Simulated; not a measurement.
# Fe_Al in AlN (F-43m), charge 0, part 2 of 2

One charge state (0) of a substitutional impurity in AlN (F-43m), run in a cell of 54 host atoms with 1 Al taken out and 1 Fe put in.

Plane-wave PAW DFT, r2SCAN; relaxation and single points of a defect supercell.

So far: The structure; Relaxation, r2SCAN.

## Step 3: Single point on the relaxed structure

Level of this step: plane-wave PAW DFT, r2SCAN; single point of a neutral defect supercell on the structure relaxed with r2SCAN; PAW set soft_1.

Defect states can disperse in a cell of this size, so the energy is taken again at a 2×2×2 shifted mesh, on the relaxed structure. This run also reports how far each state near the gap is spread, and the spin density at the nuclei.

The sampling is now a 2×2×2 shifted mesh.

q0_M1.point/input.yaml

```yaml
crystal:
  checkpoint: "../q0_M1.relax.run"
  host: checkpoint
basis:
  ecutwfc: 500
  xc_grid: 2
hamiltonian:
  xc: r2scan
  pseudopotentials: { kind: paw, paw: { folder: soft_1 } }
kpoints:
  mp_grid: { grid: [2, 2, 2], shift: [0.5, 0.5, 0.5] }
magnetization:
  spin_polarized: true
  initial_magnetization: 1
  spin_locking: { lock_magnetization: hard }
scf:
  occupations: { method: fermi_dirac, width: 0.01 }
  max_iter: 100
output:
  forces: true
  eigenvalues: true
  charged_corrections:
    epsilon: 4.64
    static_epsilon: 8.51
    defect_position: [0.333333, 0.666667, 0.666667]
  eigenstates: { localisation: true }
  populations: true
  efg: {}
checkpoint:
  read: "../q0_M1.relax.run"
  write: "../q0_M1.point.run"
  compress: false
  write_wavefunctions: false
  write_every: 100000
```

The run is started by

```console
$ dft run input.yaml --threads 4 --pin off --max-ram 7536MiB --backend cpu --events-out ev --progress --plain --runs-dir out
```

Numbers of over 12 decimals in the logs are rounded to 6 here.

The program printed:

```text
[...]
crystal.checkpoint: the structure is that of <dir>, a `relax` run, at its step 7: its result, under r2scan at a charge of 0 e; 54 atoms read, 1 with a starting moment; crystal.structure_sha256 for this input is
[...]
Crystal: 54 atoms, lattice volume = 563.102 Å³
Basis set: ecut = 500 eV, 14331 PW (Γ), exchange–correlation on 144×144×144 points (8 copies of the dense FFT grid, shifted against one another)
Bands: 169, of which v1, the nominal top of the filled ones, is band 115 counted from 1 (114 counted from 0)
Symmetry: 1 space group operations
[...]
k-points: 4 of 8 (time reversal used)
[...]
Stability of the state it starts from, as read at its close in the collinear treatment: not read, because the mixer in use, unlike msr1, does not test its closes by its own steps (another_mixer); its run was given moments
Starting moments: Σ|m| = 1 μB on 1 of 54 sites; this step starts from the density that it was given
[...]
SCF iter  18: F=-29008.217445 eV  HF=-29008.217445 eV  |F-HF|=7.11e-8  |Δ(HF+E_count)|=   3.63e-7  Δρ=2.09e-6 (↑1.99e-6 ↓2.09e-6)  dr2=3.71e-8  dr2_τ=4.07e-10  dr2_m=1.56e-9  M=1.000 μB ∫|m|=1.940 μB  ethr=4.37e-11  ⟨swp⟩=2.0  Hψ=3836  notcnv=0
SCF 1 converged in 18 iterations: F = -29008.217445 eV  dr2 = 3.71e-8
[...]
this state was not tested for a lower state beside it, because the mixer in use, unlike msr1, does not test its closes by its own steps (another_mixer; see scf.mixing.algorithm and scf.lower_state_search)
SCF converged after 18 iterations
Magnetization: 1.0000 μB (115.0000 up, 114.0000 down)
Absolute magnetization: 2.3500 μB (∫|ρ↑−ρ↓|, with the PAW one-centre terms)
[...]
Per-site moments (μB) at R_I (Å): [(-5.269812590066576e-6, 0.779867), (8.241776625450342e-6, 0.779659), (3.9718091840540166e-5, 0.779499), [... 51 left out ...]
Free energy (F): -29008.217445 eV
[...]
Internal energy: -29008.217445 eV  (E = F + TS)
E sigma→0 (E₀):  -29008.217445 eV
Fermi energy:    8.959004 (↑ 8.959004, ↓ 8.859164) eV
[...]
--- Forces (eV/Å), atoms counted from 1 ---
  atom   1  Al     0.04790310     0.03670277     0.03650099
  atom   2  N     -0.04707565    -0.04198299    -0.04241447
  [... 2 atoms left out ...]
  atom   5  Al     0.04231660     0.02283761    -0.02976192
  [... 12 atoms left out ...]
  atom  18  N     -0.01724725    -0.02865707    -0.03014390
  [... 2 atoms left out ...]
  atom  21  Al    -0.03170010     0.02293404     0.04006871
  [... 1 atom left out ...]
  atom  23  Al     0.06533610    -0.01158794     0.06538578
  [... 6 atoms left out ...]
  atom  30  N     -0.02685509    -0.01788331    -0.02802431
  [... 3 atoms left out ...]
  atom  34  N     -0.03154534    -0.03095278    -0.01744121
  atom  35  Fe     0.08971308     0.09080174     0.08941786
  atom  36  N     -0.09242816    -0.09337317    -0.09376848
  [... 14 atoms left out ...]
  atom  51  Al     0.02323088    -0.03142761     0.04050799
  [... 1 atom left out ...]
  atom  53  Al    -0.01165281     0.06442589     0.06553247
  [... 1 atom left out ...]
  max |Σ_I F_I| component: 1.06e-2 eV/Å
--- PAW observables at the nuclei: V_zz in 10²¹ V/m², potentials from the cell's mean, atoms counted from 1 ---
  [... 8 lines on atoms farther from the defect left out ...]
  atom   5  Al V_zz =    +0.301428   η = 0.3562   by run symmetry: allowed
            electrostatic potential = -1230.929748 V   contact ρ = 10108.249911 e/Å³   contact ρ_s (e/Å³): all electrons -0.058344, valence -0.056121
  [... 24 lines on atoms farther from the defect left out ...]
  atom  18  N  V_zz =    +1.842667   η = 0.4216   by run symmetry: allowed
[...]
atom  21  Al V_zz =    +0.293925   η = 0.3552   by run symmetry: allowed
[...]
atom  23  Al V_zz =    -0.371647   η = 0.1394   by run symmetry: allowed
[...]
atom  30  N  V_zz =    +1.842511   η = 0.4216   by run symmetry: allowed
[...]
atom  34  N  V_zz =    +1.843505   η = 0.4210   by run symmetry: allowed
[...]
atom  35  Fe V_zz =    -7.690824   η = 0.0003   by run symmetry: allowed
[...]
atom  36  N  V_zz =    +0.087769   η = 0.0022   by run symmetry: allowed
[...]
atom  51  Al V_zz =    +0.302756   η = 0.3430   by run symmetry: allowed
[...]
atom  53  Al V_zz =    -0.371059   η = 0.1371   by run symmetry: allowed
[...]
--- Band table (eV; the first three rows and the last of 8) ---
[...]
[... further k-points left out ...]
--- Löwdin populations: 54 sites ---
  site symbol       q [e]    m [muB]
     0     Al      1.8891     0.0001
     1      N      6.0468     0.0000
  [... 2 atoms left out ...]
     4     Al      1.9076    -0.0007
  [... 12 atoms left out ...]
    17      N      5.9881     0.0372
  [... 2 atoms left out ...]
    20     Al      1.9079     0.0016
  [... 1 atom left out ...]
    22     Al      1.9088     0.0027
  [... 6 atoms left out ...]
    29      N      5.9881     0.0372
  [... 3 atoms left out ...]
    33      N      5.9880     0.0372
    34     Fe     14.7579     0.7383
    35      N      6.0526     0.0793
  [... 14 atoms left out ...]
    50     Al      1.9076    -0.0007
  [... 1 atom left out ...]
    52     Al      1.9088     0.0027
  [... 1 atom left out ...]
  spilling = 0.007751 (of n_electrons = 229.000000)
```

Run time: 2.4 min. Hardware: 4 threads of Arm Neoverse V2, shared host; peak memory 3 GiB.

In the SCF lines HF is the Harris–Foulkes energy and dr2 the Hartree energy of the density residual, in eV; the loop may stop once dr2 is under the threshold and the program's other checks hold. Hψ counts applications of the Hamiltonian.

Under r2SCAN at a 2×2×2 shifted mesh the largest force component on this structure is 0.09 eV/Å.

From eigenstates.tsv, first k-point; energies on the run's zero. The participation number counts the atoms that a state is spread over, of 54; bands count from 0.

```tsv
spin	band	energy (eV)	occupation	participation	largest share on	share
down	108	6.522	1.00	32.7	N38	0.05
down	109	6.526	1.00	33.5	N38	0.05
down	110	6.734	1.00	29.0	N2	0.05
down	111	6.738	1.00	28.9	N2	0.05
down	112	7.916	1.00	2.5	Fe35	0.62
down	113	7.978	1.00	2.6	Fe35	0.61
down	114	9.911	0.00	2.4	Fe35	0.63
down	115	9.964	0.00	2.3	Fe35	0.64
down	116	10.506	0.00	2.5	Fe35	0.63
down	117	12.094	0.00	48.0	Al37	0.03
down	118	12.106	0.00	49.2	Al9	0.03
up	109	6.515	1.00	33.0	N38	0.04
up	110	6.728	1.00	28.4	N38	0.06
up	111	6.734	1.00	28.1	N38	0.05
up	112	7.601	1.00	3.2	Fe35	0.54
up	113	7.659	1.00	3.3	Fe35	0.53
up	114	8.282	1.00	3.7	Fe35	0.46
up	115	9.769	0.00	2.4	Fe35	0.63
up	116	9.815	0.00	2.4	Fe35	0.64
up	117	12.037	0.00	49.3	Al9	0.03
up	118	12.093	0.00	49.3	Al9	0.03
up	119	12.116	0.00	49.1	Al9	0.03
```

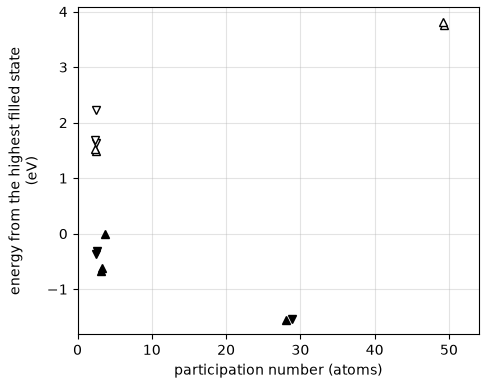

States next to the filling edge at the first k-point: energy against spread. Filled marks are occupied, open marks empty; triangles up and down are the spins.

Under r2SCAN at the first k-point of a 2×2×2 shifted mesh, the highest filled state is spin up, spread over 4 of 54 atoms, and the lowest empty one, 1.49 eV above it, is spin up, spread over 2 of 54 atoms.

Valence electrons by atom (Löwdin), nearest atoms first, with the excess over far atoms of the same element, which can also hold differences between inequivalent host sites (the log counts sites from 0):

```tsv
atom	distance from the centre (Å)	electrons	excess
Fe35	0.01	14.758	-
N34	1.92	5.988	-0.060
N18	1.92	5.988	-0.059
N30	1.93	5.988	-0.059
N36	1.96	6.053	0.005
Al21	3.09	1.908	0.019
Al51	3.09	1.908	0.019
Al5	3.09	1.908	0.019
```

The largest moments in the atoms' spheres: Fe35 0.68, N36 0.03, N34 0.03, N18 0.03, N30 0.03, N54 0.01 μB.

From the caveats of place-levels on the r2SCAN run of this state at a 2×2×2 shifted mesh, each cut to its opening words:

- charge 0 (1 μB): flagged: stability check not made

## Step 4: Results

```json
{"charge": "0", "total moment": "1.00 μB, locked in the input", "energy over the lowest state of this charge, uncorrected": "1.56 eV", "energy gained in the first finished relaxation of this state as set up": "1.55 eV, from the randomly displaced start", "largest displacement from the ideal sites": "0.07 Å", "neighbours of Fe35": "N 1.92, N 1.92, N 1.92, N 1.98, Al 3.09, Al 3.09, Al 3.09, Al 3.09, Al 3.09, Al 3.09, Al 3.09, Al 3.09, Al 3.09, Al 3.10 Å", "move of Fe35 off its site": "0.01 Å", "highest filled state at the first k-point": "spin up, spread over 4 of 54 atoms", "lowest empty state at the first k-point": "1.49 eV above it, spin up, spread over 2 of 54 atoms", "largest moment in an atom's sphere": "0.68 μB on Fe35"}
```

What this shows: At charge 0 the cell relaxes by 1.55 eV from its start (a figure that depends in part on that start) in its first finished relaxation; after the last one (r2SCAN) atoms stand up to 0.07 Å from the ideal sites; at the first k-point the highest filled state is spread over 4 of 54 atoms and the lowest empty one lies 1.49 eV above it. place-levels (r2SCAN) holds charge 0 at 5 μB (lowest), 3 μB (1.29 eV over the lowest) and 1 μB (1.56 eV over the lowest), and puts (+1/0) at 0.48 eV and (0/−1) at 3.32 eV above the valence top, with a gap of 3.92 eV. Another run of this charge, with another spin or start, lies 1.56 eV lower under r2SCAN at a 2×2×2 shifted mesh, so this is not the ground state. The energy fell by 1.546 eV from the randomly displaced start; against the sites as typed, N36 ends farthest off, by 0.07 Å, once the mean shift is taken out. What this leaves open: r2SCAN makes the gap too small and tends to spread out bound carriers.

[Logs are printed without paths, hosts, clocks, repeated set-up lines and the standing remarks that a program may print on its own settings, such as how far it seeks lower states.]

[Hosts, paths, dates, database ids (printed as entryN), source tags and the programs' standing remarks are cut or masked in the printed files.]

[A defect's name tells the site on which it was built; relaxed atoms can leave that site.]

[For some hosts the program warned that the k-mesh of the response run may be too coarse for force constants and the static dielectric constant; such warnings are not shown here.]
